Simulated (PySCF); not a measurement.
# C3H3 (propargyl radical) at 6 levels

Wanted: a comparison of 6 runs (UHF/STO-3G, UB2PLYP/def2-SVPD, UCAM-B3LYP/def2-SVPD, UM06-2X/def2-SVPD, UM06-L/def2-SVPD, USVWN5/def2-SVPD) of C3H3 (propargyl radical). The job is set up through a Python script.

Program for the calculation: PySCF 2.14.0.

3 further runs of the same task are left out: 3 set aside as unsound or not needed.

**Experimental background.**

Propargyl radical, C₃H₃: measured properties of the free and matrix-isolated molecule

Propargyl, H₂C–C≡CH, is a planar, resonance-stabilized radical whose unpaired electron is shared between the CH₂ carbon and the terminal acetylenic carbon. Its nearly linear carbon chain makes it a near-prolate top with one large and two small, nearly equal rotational constants.

For the gas-phase ground vibrational state, a combined fit to laboratory and interstellar rotational lines gives B = 9523.6746 ± 0.0041 MHz and C = 9206.8776 ± 0.0041 MHz (3σ) [1]. Earlier high-resolution infrared work gave A = 9.60847 ± 0.00018 cm⁻¹ and (B+C)/2 = 0.312386 ± 0.000012 cm⁻¹ (1σ), as quoted in [2]; the latter agrees with the rotational fit within its uncertainty.

The rotational fit also shows hyperfine coupling at both ends of the chain. The Fermi contact constants are −54.20 ± 0.12 MHz for the two equivalent methylenic hydrogens and −36.322 ± 0.025 MHz for the acetylenic one [1]. The dipolar components are T_aa = 17.400 ± 0.026 and T_bb = −17.220 ± 0.038 MHz for the acetylenic hydrogen, and T_aa = −14.122 ± 0.020 MHz for the methylenic ones (all 3σ) [1].

The dipole moment is small: Stark spectra in superfluid helium droplets, fitted with a rotational temperature of 0.37 K, give −0.150 ± 0.005 D, the magnitude being measured and the sign taken from ab initio calculation [2]. The equal magnitude adopted from earlier work in [1] appears to be the same determination.

The acetylenic C–H stretch has its band origin at 3322.292 ± 0.010 cm⁻¹ in the gas phase, quoted from earlier work, and at 3322.15 ± 0.01 cm⁻¹ in helium droplets [2]. In an argon matrix at 4 K, a band at 3309 cm⁻¹ is assigned to propargyl formed by pyrolysis of 2-cyclopentenone [4]; its lower position is probably a matrix shift. Earlier rare-gas matrix work also identified bands at 484 and 686 cm⁻¹ [2]. A harmonic calculation should place the C–H stretch roughly 130 cm⁻¹ above the observed fundamental.

The adiabatic ionization energy is 8.70 eV, from a strong band in the mass-selected threshold photoelectron spectrum of pyrolysis products, assigned with the help of a Franck–Condon simulation [3].

Sources

[1] "Detection of the propargyl radical at lambda 3 mm" (2021, arXiv:2112.05370)
[2] "Free Radicals in Superfluid Liquid Helium Nanodroplets: A Pyrolysis Source for the Production of Propargyl Radical" (2006, arXiv:physics/0608086)
[3] "Decomposition of Picolyl Radicals at High Temperature: A Mass Selective Threshold Photoelectron Spectroscopy Study" (2019, doi:10.1002/chem.201903937)
[4] "Thermal Decomposition of 2-Cyclopentenone" (2024, doi:10.1021/acs.jpca.4c05532)

This is context; the session makes no direct comparison.

**1. The system as given**

C3H3: 6 atoms, total charge 0, spin state doublet. SMILES: `[CH]=C=C`. Geometry: relaxed at PBE0-D4/def2-TZVP.

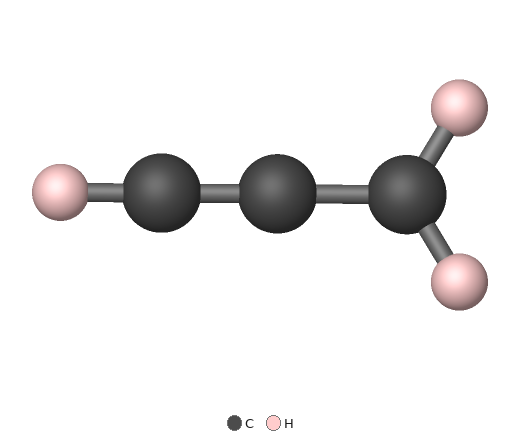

The structure, seen from a chosen angle (carbon dark grey, hydrogen pink).

**2. A single-point energy at UHF/STO-3G (run 1)**

run.py reads:

```python
# propargyl radical
from pyscf import gto

mol = gto.M(
    atom='''
C       -1.297370      -0.372050      -0.660670
C       -0.243330      -0.069800      -0.124030
C        0.933680       0.267820       0.475340
H       -2.216040      -0.635710      -1.128070
H        1.865050       0.234380      -0.075790
H        0.958010       0.575350       1.513210
''',
    charge=0,
    max_memory=1860,
    basis='sto-3g',
    verbose=4,
    spin=1,
)

myscf = mol.UHF()
myscf.conv_tol = 1e-10
myscf.kernel()
if not myscf.converged:
    myscf = myscf.newton().run(myscf.mo_coeff, myscf.mo_occ)

energy = myscf.e_tot
print('E = %.10f Eh' % energy)
```

On the command line:

```console
OMP_NUM_THREADS=1 python run.py
```

Standard output:

```text
PySCF version 2.14.0

[... 110 lines left out ...]
converged SCF energy = -113.82486776536  <S^2> = 1.1441413  2S+1 = 2.3614753
E = -113.8248677654 Eh
```

It took 0.66 s on 1 thread of Arm Neoverse V2, shared host; peak memory 0.14 GiB.

**3. The energy at UB2PLYP/def2-SVPD (run 2)**

job.py reads:

```python
from pyscf import gto, dft, mp

mol = gto.M(
    atom='''
C     -2.451674    -0.703073    -1.248485
C     -0.459827    -0.131903    -0.234383
C      1.764399     0.506106     0.898262
H     -4.187709    -1.201318    -2.131743
H      3.524434     0.442914    -0.143222
H      1.810377     1.087254     2.859552
''',
    verbose=3,
    unit='bohr',
    charge=0,
    basis='def2-svpd',
    max_memory=1860,
    spin=1,
)

mf = dft.UKS(mol, xc='0.53*HF + 0.47*B88, 0.73*LYP')
mf.grids.level = 5
mf.conv_tol = 1e-10
mf.kernel()
if not mf.converged:
    mf = mf.newton().run(mf.mo_coeff, mf.mo_occ)

pt = mp.MP2(mf, frozen=3).run()
e_tot = mf.e_tot + 0.27 * pt.e_corr
print('PT2 part  %.8f' % (0.27 * pt.e_corr))
print(f'total energy: {e_tot:.8f} hartree')
```

On the command line:

```console
OMP_NUM_THREADS=1 python job.py
```

Standard output:

```text
converged SCF energy = -115.664738020847  <S^2> = 0.80666362  2S+1 = 2.0558829
E(UMP2) = -116.133438846413  E_corr = -0.468700825565911
E(SCS-UMP2) = -116.125444609409  E_corr = -0.46070658856209
PT2 part  -0.12654922
total energy: -115.79128724 hartree
```

Run time: 24 s. Hardware: 1 thread of Arm Neoverse V2, shared host; peak memory 0.44 GiB.

Runs 3 to 5 aren't shown in full; the table further down has their settings and results.

**4. The energy at USVWN5/def2-SVPD (run 6)**

job.py reads:

```python
# propargyl radical
from pyscf import gto, dft

molecule = gto.Mole()
molecule.atom = [
    ('C', (-1.297370, -0.372050, -0.660670)),
    ('C', (-0.243330, -0.069800, -0.124030)),
    ('C', (0.933680, 0.267820, 0.475340)),
    ('H', (-2.216040, -0.635710, -1.128070)),
    ('H', (1.865050, 0.234380, -0.075790)),
    ('H', (0.958010, 0.575350, 1.513210)),
]
molecule.verbose = 3
molecule.basis = 'def2-svpd'
molecule.max_memory = 1860
molecule.spin = 1
molecule.build()

mf = dft.UKS(molecule, xc='svwn')
mf.grids.level = 5
mf.conv_tol = 1e-10
mf.kernel()
if not mf.converged:
    mf = mf.newton().run(mf.mo_coeff, mf.mo_occ)

e_tot = mf.e_tot
print('E(%s) = %.9f' % ('SVWN5', e_tot))
```

On the command line:

```console
OMP_NUM_THREADS=1 python job.py
```

Standard output:

```text
converged SCF energy = -114.823509867647  <S^2> = 0.75584023  2S+1 = 2.0058317
E(SVWN5) = -114.823509868
```

It took 14 s on 1 thread of Arm Neoverse V2, shared host; peak memory 0.29 GiB.

**5. Overview of the runs**

```csv
run,level,frozen core orbitals,integration grid,energy (Eh),dipole moment (D),HOMO energy (eV),LUMO energy (eV),wall time
1,UHF/STO-3G,–,–,-113.824868,0.06,-8.52,7.10,0.66 s
2,UB2PLYP/def2-SVPD,3,5,-115.791287,0.13,-7.46,-0.83,24 s
3,UCAM-B3LYP/def2-SVPD,–,5,-115.848438,0.10,-7.62,-1.39,29 s
4,UM06-2X/def2-SVPD,–,5,-115.856946,0.17,-7.22,-1.65,50 s
5,UM06-L/def2-SVPD,–,5,-115.899894,0.17,-5.37,-3.32,52 s
6,USVWN5/def2-SVPD,–,5,-114.823510,0.09,-5.14,-4.04,14 s
```

**6. Summary of results**

| quantity | value |
| --- | --- |
| run 6: total energy | -114.82351 Eh |
| run 6: dipole moment | 0.09 D |
| run 6: HOMO energy (highest over α and β) | -5.14 eV |
| run 6: LUMO energy (lowest over α and β) | -4.04 eV |
| run 6: ⟨S²⟩ | 0.756 |

The dipole moment (its size) runs from 0.06 D (UHF/STO-3G) to 0.17 D (UM06-2X/def2-SVPD). The two ends differ in method and basis. The two dipoles point in opposite directions. Totals of different functionals can't be ranked against each other. In run 1 the basis is minimal, so the values are rough. Spin contamination of the reference: run 1 ⟨S²⟩ = 1.14. All runs together took 2.8 min, the longest 52 s.
